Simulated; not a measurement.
MgSi$_{2}$H$_{5}$ (charge +1): single-point calculation

The run: single-point calculation of MgSi$_{2}$H$_{5}$, charge +1. Method and program: RHF-CCSD(T), frozen core/def2-TZVPP.

The geometry comes from this level: PBE0-D4/def2-TZVP.

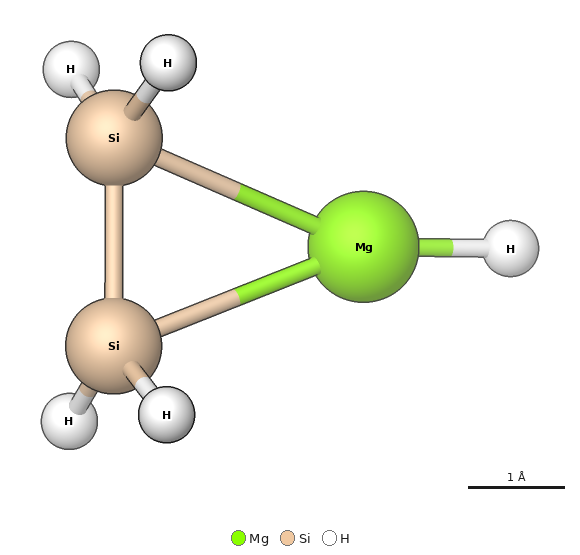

Figure 1. The structure as given in the input (ball-and-stick view, seen at a tilt). Sticks mark near contacts. Bond lengths as drawn: H–Mg 1.67 Å, H–Si 1.48 Å, Mg–Si 3.03 to 3.04 Å and Si–Si 2.17 Å.

Input:
```yaml
crystal:
  periodic: [false, false, false]
  atoms:
    - {symbol: Mg, position_ang: [-1.889606, 0.956965, -0.752757]}
    - {symbol: Si, position_ang: [0.947141, 0.022735, -1.290218]}
    - {symbol: Si, position_ang: [0.185420, -0.847157, 0.545598]}
    - {symbol: H, position_ang: [-3.338625, 1.761005, -0.965028]}
    - {symbol: H, position_ang: [1.615616, 1.340132, -1.276757]}
    - {symbol: H, position_ang: [0.717429, -0.642271, -2.589261]}
    - {symbol: H, position_ang: [0.316917, -0.127729, 1.829300]}
    - {symbol: H, position_ang: [-0.581231, -2.109763, 0.517903]}
basis:
  gaussian: {orbitals: def2-TZVPP}
total_charge: 1
correlation: {method: ccsd_t}
```

Run on 2 threads of Intel Xeon @ 2.50GHz, 11 GiB of memory available, shared host.

Command:
```bash
dft run in.yaml --threads 2 --pin off --events-out ev --progress --plain --max-ram 4352MiB
```

Log:
```
Functional definition: HF
  name "HF"
  cite "Fock, Z. Phys. 61, 126 (1930) doi:10.1007/BF01340294"
  parent pbe
  exchange = exact_x
  correlation = 0
1137 factors; integrals over basis functions are off by at most 1.3e-3 eV
mean field evaluation 1: about -21226.0395 eV, gradient 1.5e1 eV
mean field evaluation 2: about -21226.2448 eV, gradient 1.5e1 eV
mean field evaluation 4: about -21227.6900 eV, gradient 1.8e0 eV
mean field evaluation 8: about -21227.7060 eV, gradient 7.5e-4 eV
mean field evaluation 16: about -21227.4354 eV, gradient 1.8e0 eV
mean field -21227.70597822 eV, -780.1038060437 hartree, gradient 1.4e-6 eV, S^2 0.000000; 0 other end points of the search recorded, 0 dependent functions left out
11 core orbitals not correlated: weight in the atoms' cores, before any rotation towards them, 1.000 or more for the frozen orbitals, at most 0.000 for the correlated occupied ones
reference -21227.70597822 eV, -780.1038060437 hartree; 11, 11 occupied and 164, 164 virtual orbitals, 1137 factors
second order -11.79102097 eV of doubles, -0.00000000 eV of singles
cycle   1  -12.81567127 eV  change    -1.0e0 eV  update   8.9e-2
cycle   2  -13.24078440 eV  change   -4.3e-1 eV  update   3.2e-2
cycle   3  -13.27923438 eV  change   -3.8e-2 eV  update   1.2e-2
cycle   4  -13.27332030 eV  change    5.9e-3 eV  update   4.6e-3
cycle   5  -13.27235459 eV  change    9.7e-4 eV  update   1.7e-3
cycle   6  -13.27231566 eV  change    3.9e-5 eV  update   6.2e-4
cycle   7  -13.27231797 eV  change   -2.3e-6 eV  update   2.0e-4
cycle   8  -13.27237819 eV  change   -6.0e-5 eV  update   7.7e-5
cycle   9  -13.27239374 eV  change   -1.6e-5 eV  update   2.4e-5
perturbative correction -0.39265440 eV, -0.0144297829 hartree
Total energy: -21241.37102635 eV, -780.6059873000 hartree
```

Summary:

| quantity | value |
| --- | --- |
| outcome | converged |
| total energy | −21241.3710 eV |
| mean-field energy | −21227.7060 eV |
| CCSD correlation | −13.2724 eV |
| (T) correction | −0.3927 eV |
| T1 diagnostic | 0.014 |
| SCF solution under orbital rotations | stable |
| wall time | 48 s (CPU time 94 s) |
| peak memory | 1.9 GiB |
